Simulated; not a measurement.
Yb2Sn: single-point calculation

The run: single-point calculation of Yb2Sn (P6₃/mmc, 6 atoms in the cell). Method and program: DFT, PBEsol, plane waves, PAW, no spin polarisation.

The structure derives from an entry of the Crystallography Open Database.

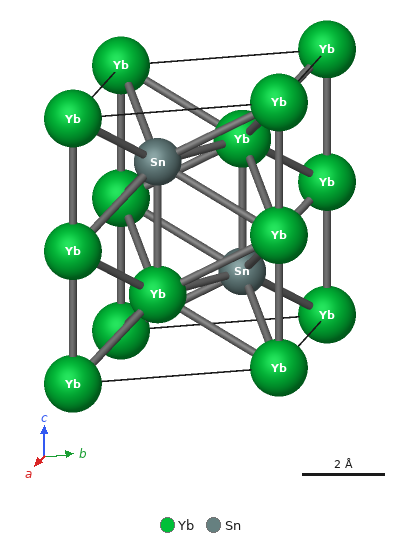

**Figure 1.** The input geometry (ball-and-stick view of the cell of the calculation, seen slightly off an axis). An atom can appear more than once, as a periodic image. Near neighbours in the periodic cell (some may lie outside the picture): Yb has 6 Sn at 3.47 Å and 8 Yb at 3.35 to 3.47 Å; Yb has 5 Sn at 3.04 to 3.35 Å and 6 Yb at 3.47 Å; Sn has 11 Yb at 3.04 to 3.47 Å.

**The input**
```yaml
crystal:
  lattice:
    - [5.2715074914, -2.8e-09, 0.0]
    - [-2.6357537432, 4.5652594052, 0.0]
    - [0.0, 0.0, 6.7037346247]
  atoms:
    - { symbol: Yb, position: [0.0, 0.0, 0.0] }
    - { symbol: Yb, position: [0.0, 0.0, 0.5] }
    - { symbol: Yb, position: [0.3333333333, 0.6666666667, 0.75] }
    - { symbol: Yb, position: [0.6666666667, 0.3333333333, 0.25] }
    - { symbol: Sn, position: [0.3333333333, 0.6666666667, 0.25] }
    - { symbol: Sn, position: [0.6666666667, 0.3333333333, 0.75] }
basis:
  ecutwfc: 420
kpoints:
  mp_grid: { grid: [6, 6, 4] }
hamiltonian:
  xc: pbesol
scf:
  occupations: { method: gaussian, width: 0.05 }
output:
  forces: true
  eigenvalues: true
  stress: true
```

Run as:
```bash
dft run input.yaml --threads 8 --pin off --max-ram 14336MiB --backend cpu --events-out ev --progress --plain --runs-dir out
```

**Log**
```
Engine: dft, x86_64-unknown-linux-gnu
Pseudopotentials: kind: paw
Pseudopotential: Yb, paw, valence charge 24, recommended cutoff 420 eV (normal), Yb.paw
Pseudopotential: Sn, paw, valence charge 14, recommended cutoff 420 eV (normal), Sn.paw
Functional definition: PBEsol
  exchange = pbesol_x
  correlation = pbesol_c
Crystal: 6 atoms, lattice volume = 161.331 Å³
Basis set: ecut = 420 eV, 3125 PW (Γ), exchange–correlation on 72×72×90 points (8 copies of the dense FFT grid, shifted against one another)
Bands: 75, of which v1, the nominal top of the filled ones, is band 62 counted from 1 (61 counted from 0)
Symmetry: 24 space group operations
Space group: P63/mmc (ITA 194), of the structure as read, at distance tolerance 5.4e-5 Å
k-points: 21 of 144
Non-local potential: Yb, projectors of the file, l = 0: 3, l = 1: 2, l = 2: 2, l = 3: 3
Non-local potential: Sn, projectors of the file, l = 0: 2, l = 1: 2, l = 2: 2, l = 3: 2
PAW form: soft (Blöchl's): semilocal exchange-correlation on the pseudo side does not see the compensation charge
PAW frozen core: Yb, regenerated for the run's functional, and the local potential with it (the file was generated under x = pbe(κ = 0.804, μ = 0.2195149727645171), c = pbe(β = 0.06672455060314922))
PAW frozen core: Sn, regenerated for the run's functional, and the local potential with it (the file was generated under x = pbe(κ = 0.804, μ = 0.2195149727645171), c = pbe(β = 0.06672455060314922))
PAW one-centre angular grid: Yb, 590 points (default); XC on 64 Gauss nodes
PAW one-centre angular grid: Sn, 590 points (default); XC on 64 Gauss nodes
Initial density: superposition of atomic densities (neutral atoms: chi_scale 0, normalization atom), corrected by the library's trained network
Initial wavefunctions: pseudopotential atomic-orbital guess
Functional: x = pbesol(κ = 0.804, μ = 0.12345679012345678), c = pbesol(β = 0.046)
SCF iter   1: F=—  HF=-66609.528853 eV  |F-HF|=—  |Δ(HF+E_count)|=         —  Δρ=5.93e-3  dr2=4.29e-2  ethr=1.77e-3  ⟨swp⟩=6.4  Hψ=6539  notcnv=0  defer=19
preconditioner: auto → Kerker (q_TF=auto, 2.611 Å⁻¹)  [metal: Δε(μ)=0.014 eV  Ē_g=11.629 eV  σ=0.050 eV  W_gap=0.16  n_scr=52 (ndim 8)  ℏωp=31.5 eV  f_vac=0.000  D(μ)=3.97/eV (n_scr^D=22)]
SCF iter   2: F=—  HF=-66609.519008 eV  |F-HF|=—  |Δ(HF+E_count)|=   9.85e-3  Δρ=2.55e-3  dr2=8.40e-3  ethr=3.46e-5  ⟨swp⟩=2.2  Hψ=3070  notcnv=0  defer=62
SCF iter   3: F=—  HF=-66609.517434 eV  |F-HF|=—  |Δ(HF+E_count)|=   1.57e-3  Δρ=6.04e-4  dr2=8.71e-4  ethr=6.77e-6  ⟨swp⟩=1.2  Hψ=1567  notcnv=0  defer=62
SCF iter   4: F=—  HF=-66609.517415 eV  |F-HF|=—  |Δ(HF+E_count)|=   1.94e-5  Δρ=1.73e-4  dr2=5.21e-5  ethr=7.02e-7  ⟨swp⟩=2.0  Hψ=2722  notcnv=0  defer=62
SCF iter   5: F=—  HF=-66609.517432 eV  |F-HF|=—  |Δ(HF+E_count)|=   1.73e-5  Δρ=1.02e-4  dr2=2.41e-5  ethr=4.20e-8  ⟨swp⟩=3.2  Hψ=3036  notcnv=0  defer=62
SCF iter   6: F=—  HF=-66609.517438 eV  |F-HF|=—  |Δ(HF+E_count)|=   6.25e-6  Δρ=3.16e-5  dr2=2.17e-6  ethr=1.95e-8  ⟨swp⟩=2.0  Hψ=2408  notcnv=0  defer=62
SCF iter   7: F=—  HF=-66609.517438 eV  |F-HF|=—  |Δ(HF+E_count)|=   4.75e-7  Δρ=1.74e-5  dr2=5.47e-7  ethr=1.75e-9  ⟨swp⟩=2.0  Hψ=2699  notcnv=0  defer=62
SCF iter   8: F=-66609.517437 eV  HF=-66609.517438 eV  |F-HF|=2.43e-8  |Δ(HF+E_count)|=   1.37e-7  Δρ=5.06e-6  dr2=4.13e-8  ethr=8.06e-11  ⟨swp⟩=10.9  Hψ=9991  notcnv=0
SCF 1 converged in 8 iterations: F = -66609.517437 eV  dr2 = 4.13e-8
  greatest PAW one-centre occupation: 0.997 electrons in one spin orbital (limit 2), on the Yb atom at site 0 (counted from 0), in its partial waves of l = 0
```

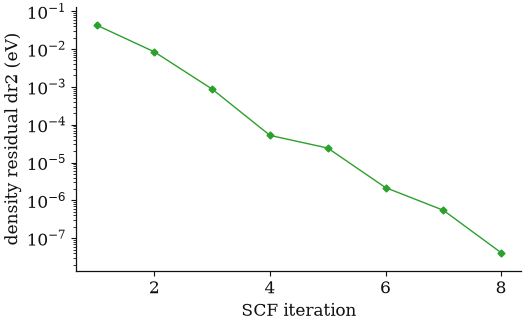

**Figure 2.** Convergence of the self-consistent field: density residual dr2 against the SCF iteration. The residual falls at every step.

```
SCF converged after 8 iterations
Free energy (F): -66609.517437 eV
Harris-Foulkes:  -66609.517438 eV  (|F-HF|=2.43e-8)
Internal energy: -66609.512135 eV  (E = F + TS)
E sigma→0 (E₀):  -66609.514786 eV
Entropy (-TS):   -0.005303 eV (-0.884 meV/atom)
Fermi energy:    13.185862 eV
--- Per-component energies (eV) ---
  E_band       = 172.295392
  E_kinetic    = 1811.488599
  E_local      = -25104.171315  (includes V_loc(G=0)·N_el)
  E_nonlocal   = 2145.632239
  E_hartree    = 11291.162836
  E_xc         = -1412.964808
  E_vxc        = -1013.633175  (∫ρ·V_xc dr)
  E_paw        = -37075.401058  (= ΣΔE_a)
  E_vpaw       = -249.332815  (= ΣTr[D̂ρ^β])
  E_aug_tail   = 0.000009  (compensation charges beyond the density's cutoff)
  E_ewald      = -18270.345092
  E_core_change = 5.086456  (= ΣΔE_core)
  E_smearing   = -0.005303  (= −TS)
  E_closure    = -0.000000  (closes the sum)
  Σ components = -66609.517437   (vs F -66609.517437, Δ=0.00e0)
--- Forces (eV/Å), atoms counted from 1 ---
  atom   1  Yb    -0.00000000    -0.00000000     0.00000000
  atom   2  Yb    -0.00000000     0.00000000    -0.00000000
  atom   3  Yb     0.00000000    -0.00000000     0.00000000
  atom   4  Yb     0.00000000     0.00000000    -0.00000000
  atom   5  Sn    -0.00000000     0.00000000     0.00000000
  atom   6  Sn     0.00000000    -0.00000000    -0.00000000
  max |Σ_I F_I| component: 1.39e-29 eV/Å
--- Stress (GPa, compression-positive) ---
        0.005208      -0.000000       0.000000
       -0.000000       0.005208       0.000000
        0.000000       0.000000      -0.008674
  P = ⅓ Tr σ = 0.0006 GPa (0.006 kbar)
--- Band table (eV; the first three rows and the last of 21) ---
  k-point 0: bands = ["-38.2501", "-38.2246", "-38.1416", "-38.1385", "-10.8785", "-10.7697", "-10.7697", "-10.5825", "-10.5825", "-10.5812", "-10.5812", "-10.5192", "-10.5108", "-10.4330", "-10.4330", "-10.3531", "-7.4269", "-7.4252", "-7.4161", "-7.4161", "-7.4130", "-7.4130", "-7.4124", "-7.4124", "-7.4007", "-7.4007", "4.6654", "6.3993", "10.1160", "11.0151", "11.0151", "12.0548", "12.0548", "12.3869", "12.7251", "12.7851", "12.8116", "12.8116", "12.8537", "12.8609", "12.8982", "12.9047", "12.9047", "12.9173", "12.9173", "12.9217", "12.9240", "12.9240", "12.9258", "12.9258", "12.9303", "12.9412", "12.9415", "12.9415", "12.9440", "12.9579", "12.9579", "12.9765", "12.9776", "13.0911", "13.0911", "13.1618", "13.5801", "13.5801", "13.9572", "13.9572", "14.6268", "14.9253", "15.3111", "16.6758", "16.6758", "17.5160", "17.5160", "17.8818", "18.2252"]
  k-point 1: bands = ["-38.2465", "-38.2285", "-38.1410", "-38.1389", "-10.8140", "-10.7538", "-10.7538", "-10.6484", "-10.6484", "-10.5461", "-10.5212", "-10.5212", "-10.5048", "-10.4433", "-10.4433", "-10.4074", "-7.4228", "-7.4217", "-7.4156", "-7.4156", "-7.4133", "-7.4133", "-7.4107", "-7.4107", "-7.4023", "-7.4023", "4.8866", "6.1107", "10.3263", "11.1100", "11.1100", "11.8015", "11.8015", "12.3256", "12.6294", "12.8165", "12.8214", "12.8214", "12.8600", "12.8664", "12.8815", "12.8963", "12.8963", "12.9025", "12.9068", "12.9068", "12.9162", "12.9162", "12.9267", "12.9267", "12.9346", "12.9371", "12.9371", "12.9475", "12.9515", "12.9545", "12.9545", "12.9568", "12.9741", "12.9825", "12.9825", "13.1836", "13.6257", "13.9467", "13.9467", "14.0579", "14.0579", "14.8572", "16.8580", "16.8580", "17.2279", "17.3698", "17.3698", "17.7948", "18.0957"]
  k-point 2: bands = ["-38.2376", "-38.2376", "-38.1398", "-38.1398", "-10.7099", "-10.7099", "-10.7099", "-10.7099", "-10.6622", "-10.6622", "-10.4792", "-10.4792", "-10.4735", "-10.4735", "-10.4735", "-10.4735", "-7.4185", "-7.4185", "-7.4144", "-7.4144", "-7.4144", "-7.4144", "-7.4063", "-7.4063", "-7.4063", "-7.4063", "5.4633", "5.4633", "11.1222", "11.1222", "11.3902", "11.3902", "11.3902", "11.3902", "12.8198", "12.8198", "12.8517", "12.8517", "12.8517", "12.8517", "12.8538", "12.8538", "12.8814", "12.8814", "12.9140", "12.9140", "12.9140", "12.9140", "12.9213", "12.9213", "12.9213", "12.9213", "12.9347", "12.9347", "12.9549", "12.9549", "12.9549", "12.9549", "12.9638", "12.9638", "13.0066", "13.0066", "14.1867", "14.1867", "14.1867", "14.1867", "14.3256", "14.3256", "17.2259", "17.2259", "17.2259", "17.2259", "17.9789", "17.9789", "17.9789"]
  k-point 20: bands = ["-38.2354", "-38.2354", "-38.1419", "-38.1419", "-10.7875", "-10.7875", "-10.7344", "-10.7344", "-10.6128", "-10.6128", "-10.5171", "-10.5171", "-10.4801", "-10.4801", "-10.3752", "-10.3752", "-7.4387", "-7.4387", "-7.4311", "-7.4311", "-7.4083", "-7.4083", "-7.4075", "-7.4075", "-7.4034", "-7.4034", "6.3107", "6.3107", "9.7977", "9.7977", "10.5015", "10.5015", "12.0110", "12.0110", "12.8202", "12.8202", "12.8247", "12.8247", "12.8268", "12.8268", "12.8684", "12.8684", "12.8773", "12.8773", "12.8856", "12.8856", "12.8915", "12.8915", "12.9154", "12.9154", "12.9239", "12.9239", "12.9431", "12.9431", "12.9627", "12.9627", "12.9848", "12.9848", "12.9903", "12.9903", "13.0731", "13.0731", "14.4198", "14.4198", "14.8244", "14.8244", "15.3320", "15.3320", "15.4368", "15.4368", "16.7497", "16.7497", "17.6191", "17.6191", "17.6512"]
```

**Results in brief**

| quantity | value |
| --- | --- |
| outcome | converged |
| space group (tolerance 0.01 Å) | P6₃/mmc (194) |
| electrons treated | 124 |
| free energy | −66609.5174 eV |
| Fermi energy | 13.186 eV |
| gap on the k-point mesh | none (metallic) |
| pressure | 0.00 GPa |
| largest force (length of the vector) | under 0.001 eV/Å |
| hardware | 8 threads of Intel Xeon (Granite Rapids), 32 GiB of memory available, shared host |
| wall time | 1.8 s (CPU time 12 s) |
| peak memory | 0.92 GiB |

Settings chosen away from the usual ones: kpoints.mp_grid.grid set to [6, 6, 4] (from [9, 9, 6]). These settings are looser than, or depart from, a standard set-up, so the numbers are not reference values for this system.
